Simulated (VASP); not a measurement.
The system is GaSe, space group P6_3/mmc.

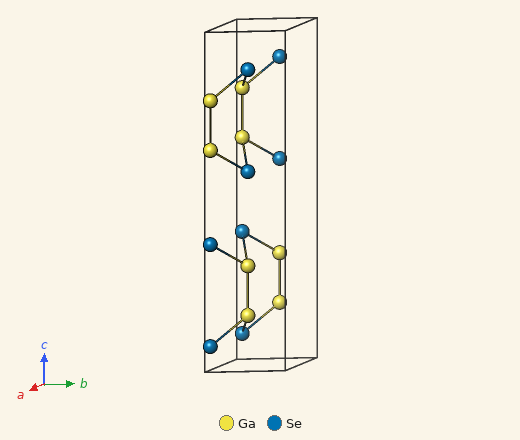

The structure (gallium yellow, selenium blue). 2×1×1 cells are drawn.

It takes space group P6_3/mmc (No. 194, hexagonal). The conventional cell has a = 3.742 Å, b = 3.742 Å, c = 15.919 Å, α = 90.00°, β = 90.00°, γ = 120.00°. Nearest to Ga lie 1 Ga at 2.32 Å and 3 Se at 2.48 Å. Nearest to Se lie 3 Ga at 2.48 Å. Farther neighbours and most contacts between anions are not listed.

```xyz
8
Lattice="3.7420 0.0000 0.0000 -1.8710 3.2407 0.0000 0.0000 0.0000 15.9190" Properties=species:S:1:pos:R:3 pbc="T T T"
Ga    0.0000    2.1604    2.8177
Ga    1.8710    1.0802   10.7772
Ga    0.0000    2.1604    5.1418
Ga    1.8710    1.0802   13.1013
Se    0.0000    2.1604    9.5514
Se    1.8710    1.0802    1.5919
Se    0.0000    2.1604   14.3271
Se    1.8710    1.0802    6.3676
```

Method: PBE; plane waves and PAW (Ga_d_GW, Se_GW) (VASP 6.6.1). Settings: PAW datasets (Ga_d_GW, Se_GW), PAW release PBE 64, 6×6×1 k-mesh, ENCUT 430 eV, ISMEAR 0, SIGMA 0.01 eV.

The highest empty bands on the path are converged less tightly, to about 0.1 eV.

The database entry behind the starting cell differs from later determinations by our own check (a about 0.4 % short), so it need not match the best structure at ambient conditions.

Give the electronic bands at this level of theory.

The 76 valence electrons fill 38 bands exactly, which allows a gap. On this path the gap is direct, 1.18 eV, with the valence top at Γ and the conduction bottom at Γ.

The electronic bands at the labelled points (eV, zero at the valence-band top; v1 is the highest filled band, c1 the lowest empty one):

```csv
point,v4,v3,v2,v1,c1,c2,c3,c4
Γ,-1.05,-0.91,-0.91,0.00,1.18,2.20,2.48,2.56
M,-2.31,-2.14,-2.09,-1.92,1.24,1.29,1.91,2.08
K,-2.32,-2.32,-2.16,-2.16,1.34,1.94,2.84,2.84
Γ,-1.05,-0.91,-0.91,0.00,1.18,2.20,2.48,2.56
A,-0.96,-0.96,-0.87,-0.87,1.82,1.82,2.52,2.52
L,-2.21,-2.21,-2.17,-2.17,1.51,1.51,1.73,1.73
H,-2.71,-2.71,-1.91,-1.91,1.60,1.60,2.64,2.64
A,-0.96,-0.96,-0.87,-0.87,1.82,1.82,2.52,2.52
jump to L,-2.21,-2.21,-2.17,-2.17,1.51,1.51,1.73,1.73
M,-2.31,-2.14,-2.09,-1.92,1.24,1.29,1.91,2.08
jump to K,-2.32,-2.32,-2.16,-2.16,1.34,1.94,2.84,2.84
H,-2.71,-2.71,-1.91,-1.91,1.60,1.60,2.64,2.64
```

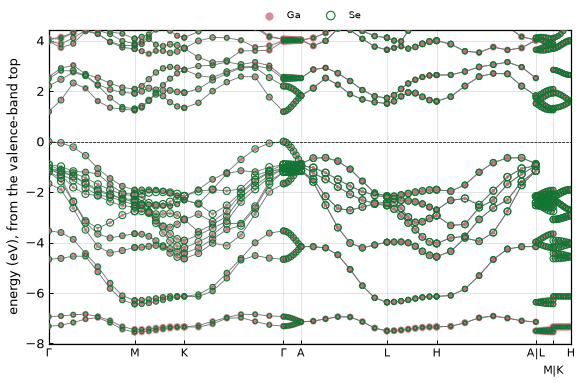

Electronic bands along the path; dots are coloured as in the legend, and their area grows with the weight.

Cost of the run (VASP, SCF and bands, PBE, GaSe, 8 atoms, k-mesh 6×6×1, cutoff 430 eV): 2.5 min of wall time on 8 MPI ranks of AMD EPYC 7R43 (Zen 3), shared host.

[Lines on the potential files, build, host, timing and source positions are cut from VASP's logs without a mark.]

[Logs are printed without paths, hosts, clocks, repeated set-up lines and the standing remarks that a program may print on its own settings, such as how far it seeks lower states.]

[Hosts, paths, dates, database ids (printed as entryN), source tags and the programs' standing remarks are cut or masked in the printed files.]

[Pressures printed for these runs are not shown converged in the cutoff: they can be off by several GPa and have the wrong sign.]

[In band tables of VASP the shares of atoms and orbitals are scaled to a sum of 1 inside the atoms' spheres.]
